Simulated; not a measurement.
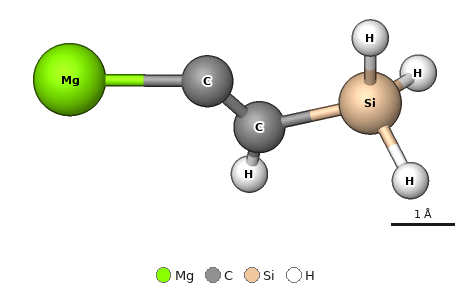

Fig. 1: The structure (ball-and-stick view, seen at a tilt). Sticks mark near contacts.

# Single-point calculation, with input and output: C2H4MgSi

The run: single-point calculation of C2H4MgSi. Method and program: RKS B3LYP-D4/def2-TZVPP.

The geometry comes from this level: PBE0-D4/def2-TZVP.

**The input**
```yaml
crystal:
  periodic: [false, false, false]
  atoms:
    - {symbol: Mg, position_ang: [0.260509, 2.188506, -1.899296]}
    - {symbol: C, position_ang: [0.210189, 0.328117, -0.713330]}
    - {symbol: C, position_ang: [-0.082614, 0.196866, 0.547450]}
    - {symbol: Si, position_ang: [0.029694, -1.618257, 1.043707]}
    - {symbol: H, position_ang: [-0.363351, 0.925263, 1.306587]}
    - {symbol: H, position_ang: [1.032932, -1.769481, 2.132589]}
    - {symbol: H, position_ang: [0.424594, -2.440107, -0.122349]}
    - {symbol: H, position_ang: [-1.291777, -2.070765, 1.557467]}
basis:
  gaussian: {orbitals: def2-TZVPP}
hamiltonian: {xc: {name: B3LYP}, dispersion: d4}
```

Run on 2 threads of Arm Neoverse V1, 23 GiB of memory available, shared host.

Launched with:
```bash
dft run in.yaml --threads 2 --pin off --events-out ev --progress --plain --max-ram 4352MiB
```

**Log**
```
Functional definition: B3LYP
  name "B3LYP"
  cite "Stephens, Devlin, Chabalowski & Frisch, J. Phys. Chem. 98, 11623 (1994) doi:10.1021/j100096a001"
  cite "Becke, Phys. Rev. A 38, 3098 (1988) doi:10.1103/PhysRevA.38.3098"
  cite "Lee, Yang & Parr, Phys. Rev. B 37, 785 (1988) doi:10.1103/PhysRevB.37.785"
  cite "Vosko, Wilk & Nusair, Can. J. Phys. 58, 1200 (1980) doi:10.1139/p80-159"
  parameter a0 = 0.2
  parameter ax = 0.72
  parameter ac = 0.81
  exchange = (1 - a0 - ax)*slater_x + ax*b88_x + a0*exact_x
  correlation = (1 - ac)*vwn_rpa_c + ac*lyp_c
1175 factors; their error is unknown
mean field evaluation 1: about -15439.3526 eV, gradient 7.6e1 eV
mean field evaluation 2: about -15217.9085 eV, gradient 2.0e2 eV
mean field evaluation 4: about -15457.2308 eV, gradient 2.7e1 eV
mean field evaluation 8: about -15460.1117 eV, gradient 4.8e-1 eV
mean field evaluation 16: about -15460.1374 eV, gradient 3.4e-4 eV
mean field -15460.13739667 eV, -568.1495700700 hartree, gradient 4.8e-5 eV, S^2 0.000000; 0 other end points of the search recorded, 0 dependent functions left out
reference -15460.13767101 eV, -568.1495801521 hartree; 21, 21 occupied and 171, 171 virtual orbitals, 1175 factors
Total energy: -15460.46836910 eV, -568.1617330827 hartree
```

**Summary**

| quantity | value |
| --- | --- |
| outcome | converged |
| total energy | −15460.4684 eV |
| mean-field energy | −15460.1377 eV |
| dispersion energy | −0.3307 eV |
| SCF solution under orbital rotations | stable |
| wall time | 3.1 s (CPU time 5.9 s) |
| peak memory | 0.31 GiB |
